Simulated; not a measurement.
# TiAl₂: geometry relaxation (part 1 of 2)

TiAl₂ (Cmmm, 6 atoms in the cell), computed with DFT LDA, scalar-relativistic, plane waves, PAW, no spin polarisation.

The structure derives from an entry of the Crystallography Open Database. It belongs to a series of runs on one base structure; here: cell and atoms relaxed tightly for response. Figures and captions count atoms from 1; the log counts them from 0 in places.

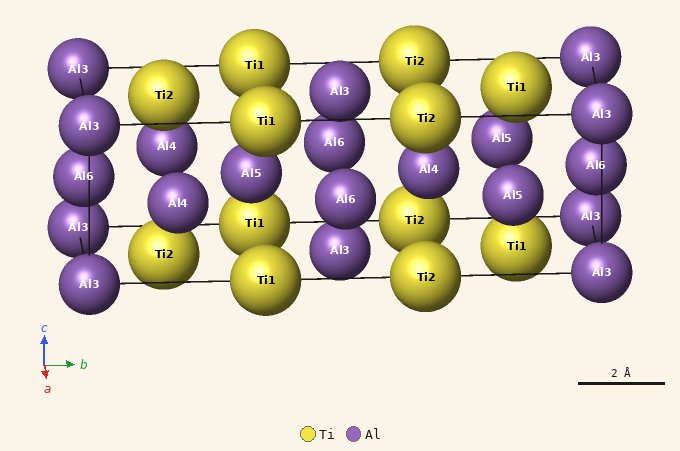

Fig. 1: The input geometry (spheres-only view of the cell 2 times as large as that of the calculation, set on its symmetry axes, seen at an oblique angle; atoms are numbered from 1 in the order of the input). An atom can appear more than once, as a periodic image.

Input file:
```yaml
crystal:
  lattice:
    - [1.9318918288, -5.9735899594, 0.0]
    - [1.9318918288, 5.9735899594, 0.0]
    - [0.0, 0.0, 3.9315125167]
  atoms:
    - { symbol: Ti, position: [0.6560629582, 0.3439370418, 0.0] }
    - { symbol: Ti, position: [0.3439370418, 0.6560629582, 0.0] }
    - { symbol: Al, position: [0.0, 0.0, 0.0] }
    - { symbol: Al, position: [0.8269844142, 0.1730155858, 0.5] }
    - { symbol: Al, position: [0.1730155858, 0.8269844142, 0.5] }
    - { symbol: Al, position: [0.5, 0.5, 0.5] }
basis:
  ecutwfc: 420
kpoints:
  mp_grid: { grid: [12, 12, 12] }
hamiltonian:
  xc: lda
scf:
  occupations: { method: fermi_dirac, width: 0.15 }
output:
  forces: true
  stress: true
  eigenvalues: true
  write_density: true
  write_potential: true
  elf: true
  volumetric_format: npy
relax:
  adjacent_minimum: "off"
  f_tol: 0.001
  max_steps: 60
  cell: { stress_tol: 0.01 }
```

Hardware: 4 threads of Oxide Virtual Turin-like (Zen 5), 32 GiB of memory available, shared host.

Run as:
```bash
dft run input.yaml --threads 4 --pin off --max-ram 12288MiB --backend cpu --events-out ev --progress --plain --runs-dir out
```

The program's output:
```
band count auto-derived: 25 (N_el = 36.0; filled up to band 18; 24 by the electrons, moments and atoms)
Engine: dft, x86_64-unknown-linux-gnu
Pseudopotentials: kind: paw
Pseudopotential: Ti, paw, valence charge 12, recommended cutoff 420 eV (normal), Ti.paw
Pseudopotential: Al, paw, valence charge 3, recommended cutoff 420 eV (normal), Al.paw
Functional definition: SPW92
  exchange = slater_x
  correlation = pw_c
Crystal: 6 atoms, lattice volume = 90.742 Å³
Basis set: ecut = 420 eV, 1789 PW (Γ)
Bands: 25, of which v1, the nominal top of the filled ones, is band 18 counted from 1 (17 counted from 0)
Symmetry: 8 space group operations
Space group: Cmmm (ITA 65), of the structure as read, at distance tolerance 4.5e-5 Å
k-points: 301 of 1728
Non-local potential: Ti, projectors of the file, l = 0: 3, l = 1: 2, l = 2: 3, l = 3: 1
Non-local potential: Al, projectors of the file, l = 0: 2, l = 1: 2, l = 2: 1
PAW form: soft (Blöchl's): semilocal exchange-correlation on the pseudo side does not see the compensation charge
PAW frozen core: Ti, regenerated for the run's functional, and the local potential with it (the file was generated under x = pbe(κ = 0.804, μ = 0.2195149727645171), c = pbe(β = 0.06672455060314922))
PAW frozen core: Al, regenerated for the run's functional, and the local potential with it (the file was generated under x = pbe(κ = 0.804, μ = 0.2195149727645171), c = pbe(β = 0.06672455060314922))
PAW one-centre angular grid: Ti, 590 points (default); XC on 64 Gauss nodes
PAW one-centre angular grid: Al, 110 points (default); XC on 64 Gauss nodes
Initial density: superposition of atomic densities (neutral atoms: chi_scale 0, normalization atom), corrected by the library's trained network
Initial wavefunctions: pseudopotential atomic-orbital guess
Functional: x = slater, c = lda
SCF iter   1: F=—  HF=-6954.920935 eV  |F-HF|=—  |Δ(HF+E_count)|=         —  Δρ=5.28e-3  dr2=4.17e-2  ethr=1.77e-3  ⟨swp⟩=6.0  Hψ=37876  notcnv=0
preconditioner: auto → Kerker (q_TF=auto, 2.339 Å⁻¹)  [metal: Δε(μ)=0.013 eV  Ē_g=5.087 eV  σ=0.150 eV  W_gap=0.02  n_scr=18 (ndim 8)  ℏωp=17.4 eV  f_vac=0.000  D(μ)=2.78/eV (n_scr^D=26)]
SCF iter   2: F=—  HF=-6954.915496 eV  |F-HF|=—  |Δ(HF+E_count)|=   5.44e-3  Δρ=3.04e-3  dr2=1.21e-2  ethr=1.16e-4  ⟨swp⟩=1.0  Hψ=9933  notcnv=0
SCF iter   3: F=—  HF=-6954.913139 eV  |F-HF|=—  |Δ(HF+E_count)|=   2.36e-3  Δρ=4.54e-4  dr2=3.25e-4  ethr=3.36e-5  ⟨swp⟩=2.5  Hψ=10023  notcnv=0
SCF iter   4: F=—  HF=-6954.913065 eV  |F-HF|=—  |Δ(HF+E_count)|=   7.42e-5  Δρ=1.09e-4  dr2=1.23e-5  ethr=9.04e-7  ⟨swp⟩=2.1  Hψ=9539  notcnv=0
SCF iter   5: F=—  HF=-6954.913064 eV  |F-HF|=—  |Δ(HF+E_count)|=   1.62e-6  Δρ=2.56e-5  dr2=6.02e-7  ethr=3.40e-8  ⟨swp⟩=2.0  Hψ=10433  notcnv=0
SCF iter   6: F=-6954.913063 eV  HF=-6954.913063 eV  |F-HF|=6.60e-9  |Δ(HF+E_count)|=   1.71e-7  Δρ=4.25e-6  dr2=1.47e-8  ethr=2.78e-10  ⟨swp⟩=8.6  Hψ=46083  notcnv=0
SCF 1 converged in 6 iterations: F = -6954.913063 eV  dr2 = 1.47e-8
  greatest PAW one-centre occupation: 0.999 electrons in one spin orbital (limit 2), on the Ti atom at site 1 (counted from 0), in its partial waves of l = 0
relax step   1: F+E_penalty+E_count = -6954.91306340 eV  Δ(F+E_penalty+E_count) = +0.000e0 eV  max|allowed force component| = 1.465e-2 eV/Å  Δτ_max = 0.0000 Å  P = +0.156 GPa  Ω = 90.742 Å³  (6 SCF iters, dr2 threshold 1.00e-7 eV, accepted)
Crystal: 6 atoms, lattice volume = 90.876 Å³
Initial density: handed on by an earlier stage of this run
Initial wavefunctions: those handed on with the density
iter 1 solved again at ethr=1.22e-7 eV; its pass at ethr=3.10e-3 eV (dr2=4.41e-5 eV) is discarded
SCF iter   1: F=—  HF=-6954.913260 eV  |F-HF|=—  |Δ(HF+E_count)|=         —  Δρ=2.18e-4  dr2=5.89e-5  ethr=1.22e-7  ⟨swp⟩=2.4  Hψ=39963  notcnv=0
preconditioner: auto → Kerker (q_TF=auto, 2.338 Å⁻¹)  [metal: Δε(μ)=0.003 eV  Ē_g=5.107 eV  σ=0.150 eV  W_gap=0.01  n_scr=18 (ndim 8)  ℏωp=17.4 eV  f_vac=0.000  D(μ)=2.80/eV (n_scr^D=26)]
SCF iter   2: F=—  HF=-6954.913247 eV  |F-HF|=—  |Δ(HF+E_count)|=   1.32e-5  Δρ=1.14e-4  dr2=1.96e-5  ethr=1.22e-7  ⟨swp⟩=1.8  Hψ=8757  notcnv=0
SCF iter   3: F=—  HF=-6954.913241 eV  |F-HF|=—  |Δ(HF+E_count)|=   6.39e-6  Δρ=2.13e-5  dr2=8.62e-7  ethr=5.45e-8  ⟨swp⟩=2.1  Hψ=10058  notcnv=0
iter 4 did not close the SCF: its close was put off for the readings that it lacked (scf_convergence_deferred on its scf_iter line)
SCF iter   4: F=-6954.913240 eV  HF=-6954.913240 eV  |F-HF|=2.67e-8  |Δ(HF+E_count)|=   3.24e-7  Δρ=5.25e-6  dr2=3.51e-8  ethr=2.39e-9  ⟨swp⟩=2.0  Hψ=10436  notcnv=0
iter 5 did not close the SCF: its close was put off for the readings that it lacked (scf_convergence_deferred on its scf_iter line)
SCF iter   5: F=-6954.913240 eV  HF=-6954.913240 eV  |F-HF|=5.38e-10  |Δ(HF+E_count)|=   1.01e-8  Δρ=1.54e-6  dr2=1.53e-9  ethr=9.75e-11  ⟨swp⟩=2.1  Hψ=11374  notcnv=0
SCF iter   6: F=-6954.913240 eV  HF=-6954.913240 eV  |F-HF|=2.27e-11  |Δ(HF+E_count)|=  2.07e-10  Δρ=2.73e-7  dr2=5.48e-11  ethr=4.24e-12  ⟨swp⟩=3.7  Hψ=33040  notcnv=0
SCF 2 converged in 6 iterations: F = -6954.913240 eV  dr2 = 5.48e-11
relax step   2: F+E_penalty+E_count = -6954.91324049 eV  Δ(F+E_penalty+E_count) = -1.771e-4 eV  max|allowed force component| = 5.145e-3 eV/Å  Δτ_max = 0.0008 Å  P = -0.035 GPa  Ω = 90.876 Å³  energy of the carried Pulay correction = -5.775e-5 eV  (6 SCF iters, dr2 threshold 2.85e-7 eV, accepted)
Crystal: 6 atoms, lattice volume = 90.852 Å³
iter 1 solved again at ethr=1.81e-8 eV; its pass at ethr=3.10e-3 eV (dr2=6.50e-6 eV) is discarded
SCF iter   1: F=—  HF=-6954.913263 eV  |F-HF|=—  |Δ(HF+E_count)|=         —  Δρ=5.22e-5  dr2=7.07e-6  ethr=1.81e-8  ⟨swp⟩=2.0  Hψ=39450  notcnv=0
preconditioner: auto → Kerker (q_TF=auto, 2.338 Å⁻¹)  [metal: Δε(μ)=0.001 eV  Ē_g=5.109 eV  σ=0.150 eV  W_gap=0.00  n_scr=18 (ndim 8)  ℏωp=17.4 eV  f_vac=0.000  D(μ)=2.79/eV (n_scr^D=26)]
SCF iter   2: F=—  HF=-6954.913262 eV  |F-HF|=—  |Δ(HF+E_count)|=   1.02e-6  Δρ=2.73e-5  dr2=2.32e-6  ethr=1.81e-8  ⟨swp⟩=1.1  Hψ=7554  notcnv=0
SCF iter   3: F=—  HF=-6954.913262 eV  |F-HF|=—  |Δ(HF+E_count)|=   5.38e-7  Δρ=5.57e-6  dr2=9.16e-8  ethr=6.45e-9  ⟨swp⟩=2.1  Hψ=9640  notcnv=0
iter 4 did not close the SCF: its close was put off for the readings that it lacked (scf_convergence_deferred on its scf_iter line)
SCF iter   4: F=-6954.913262 eV  HF=-6954.913262 eV  |F-HF|=2.19e-9  |Δ(HF+E_count)|=   2.40e-8  Δρ=1.41e-6  dr2=2.73e-9  ethr=2.54e-10  ⟨swp⟩=2.0  Hψ=9810  notcnv=0
iter 5 did not close the SCF: its close was put off for the readings that it lacked (scf_convergence_deferred on its scf_iter line)
SCF iter   5: F=-6954.913262 eV  HF=-6954.913262 eV  |F-HF|=7.55e-11  |Δ(HF+E_count)|=  8.66e-10  Δρ=4.06e-7  dr2=1.37e-10  ethr=7.57e-12  ⟨swp⟩=2.2  Hψ=11814  notcnv=0
SCF iter   6: F=-6954.913262 eV  HF=-6954.913262 eV  |F-HF|=1.82e-12  |Δ(HF+E_count)|=  4.27e-11  Δρ=7.57e-8  dr2=5.14e-12  ethr=1.00e-12  ⟨swp⟩=3.8  Hψ=30981  notcnv=0
SCF 3 converged in 6 iterations: F = -6954.913262 eV  dr2 = 5.14e-12
relax step   3: F+E_penalty+E_count = -6954.91326176 eV  Δ(F+E_penalty+E_count) = -2.127e-5 eV  max|allowed force component| = 5.010e-4 eV/Å  Δτ_max = 0.0003 Å  P = -0.002 GPa  Ω = 90.852 Å³  energy of the carried Pulay correction = -4.758e-5 eV  (6 SCF iters, dr2 threshold 1.27e-8 eV, accepted)
Initial wavefunctions: pseudopotential atomic-orbital guess (no wavefunctions were taken with the density)
iter 1 solved again at ethr=1.43e-7 eV; its pass at ethr=3.10e-3 eV (dr2=5.13e-5 eV) is discarded
SCF iter   1: F=—  HF=-6954.913314 eV  |F-HF|=—  |Δ(HF+E_count)|=         —  Δρ=2.51e-5  dr2=1.28e-8  ethr=1.43e-7  ⟨swp⟩=2.7  Hψ=55429  notcnv=0
eigensolver tolerance schedule: the retry pair's looser diagonalisation over-reported the residual by 4008.27 of it (diagonalisation noise at 0.23 of the residual, at the tolerance the schedule requests for it); recorded, not acted on — ethr = c·dr2/N_el stays at c = 1.0e-1
SCF iter   2: F=—  HF=-6954.913314 eV  |F-HF|=—  |Δ(HF+E_count)|=   2.13e-7  Δρ=1.27e-5  dr2=3.30e-9  ethr=3.56e-11  ⟨swp⟩=2.2  Hψ=10561  notcnv=0
SCF iter   3: F=—  HF=-6954.913314 eV  |F-HF|=—  |Δ(HF+E_count)|=   8.58e-8  Δρ=1.48e-7  dr2=1.54e-11  ethr=9.18e-12  ⟨swp⟩=1.0  Hψ=7525  notcnv=0
iter 4 did not close the SCF: its close was put off for the readings that it lacked (scf_convergence_deferred on its scf_iter line)
SCF iter   4: F=-6954.913314 eV  HF=-6954.913314 eV  |F-HF|=9.09e-13  |Δ(HF+E_count)|=  9.09e-13  Δρ=3.19e-8  dr2=1.15e-12  ethr=1.00e-12  ⟨swp⟩=1.0  Hψ=7525  notcnv=0
iter 5 did not close the SCF: its close was put off for the readings that it lacked (scf_convergence_deferred on its scf_iter line)
SCF iter   5: F=-6954.913314 eV  HF=-6954.913314 eV  |F-HF|=0.00e0  |Δ(HF+E_count)|=  9.09e-13  Δρ=1.23e-8  dr2=1.33e-13  ethr=1.00e-12  ⟨swp⟩=1.0  Hψ=7525  notcnv=0
iter 6 did not close the SCF: its close was put off for the readings that it lacked (scf_convergence_deferred on its scf_iter line)
SCF iter   6: F=-6954.913314 eV  HF=-6954.913314 eV  |F-HF|=1.82e-12  |Δ(HF+E_count)|=  1.82e-12  Δρ=2.78e-9  dr2=1.02e-14  ethr=1.00e-12  ⟨swp⟩=1.0  Hψ=7525  notcnv=0
iter 7 did not close the SCF: its close was put off for the readings that it lacked (scf_convergence_deferred on its scf_iter line)
SCF iter   7: F=-6954.913314 eV  HF=-6954.913314 eV  |F-HF|=9.09e-13  |Δ(HF+E_count)|=    0.00e0  Δρ=9.96e-10  dr2=1.00e-15  ethr=1.00e-12  ⟨swp⟩=1.0  Hψ=7525  notcnv=0
SCF iter   8: F=-6954.913314 eV  HF=-6954.913314 eV  |F-HF|=0.00e0  |Δ(HF+E_count)|=  9.09e-13  Δρ=1.12e-10  dr2=9.48e-18  ethr=1.00e-12  ⟨swp⟩=1.4  Hψ=16740  notcnv=0
SCF 4 converged in 8 iterations: F = -6954.913314 eV  dr2 = 9.48e-18
relax step   4: F+E_penalty+E_count = -6954.91331441 eV  Δ(F+E_penalty+E_count) = -5.265e-5 eV  max|allowed force component| = 5.271e-4 eV/Å  Δτ_max = 0.0000 Å  P = -0.001 GPa  Ω = 90.852 Å³  stress off target by 3.49e-3 GPa  SCF on the basis re-selected at this cell (its energy is not comparable with the rows above)  (8 SCF iters)
```

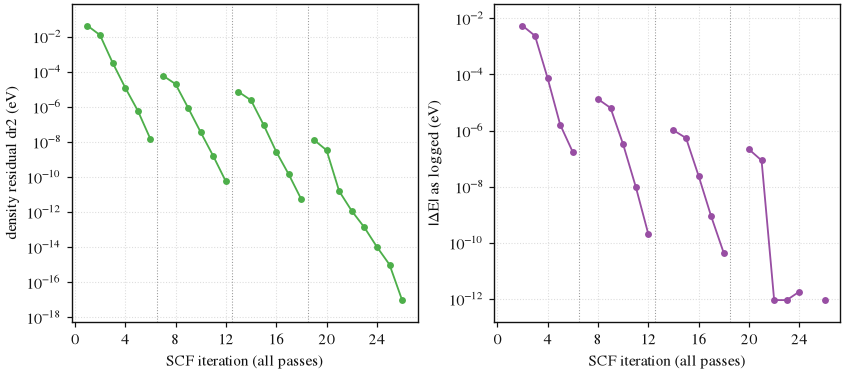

Fig. 2: Convergence of the self-consistent field: density residual dr2 and size of the energy change against the SCF iteration. The dotted lines part the SCF passes of the relaxation: geometry steps, rejected trials and re-solves on a re-selected basis. The passes take 6, 6, 6 and 8 iterations.

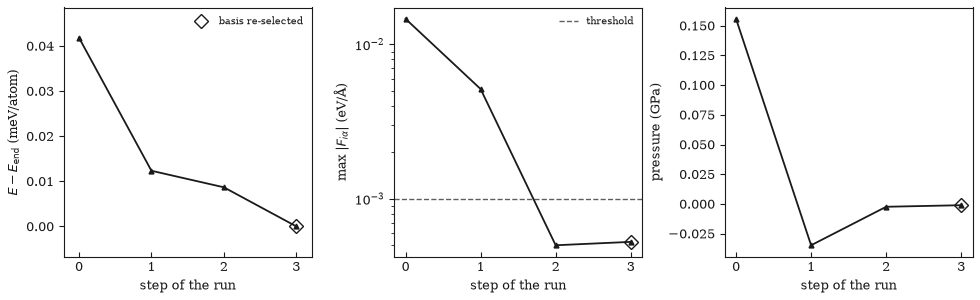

Fig. 3: Progress of the relaxation, step by step (the first geometry is step 0 here and step 1 in the log). Over 2 geometry steps the energy falls by next to nothing (0.0 meV per atom). Largest force component: 0.015 eV/Å at the start, 0.00053 eV/Å at the end. The pressure goes from 0.16 to 0.00 GPa. The atoms keep their places relative to the cell (all moves are under 0.005 Å). Cell: a 3.864 → 3.870 Å (+0.2 %), b 11.947 → 11.956 Å (+0.1 %), c 3.932 → 3.927 Å (−0.1 %). Volume +0.1 %. The space group stays Cmmm (No. 65). A last SCF at the same geometry on a re-selected plane-wave basis shifts the energy by next to nothing (0.0 meV per atom).

Run time: the LDA cell relaxation behind this (6 atoms in its input) took 31 s of wall time on 4 threads of virtual AMD Turin (Zen 5). The machine was shared, and the program was a development build.
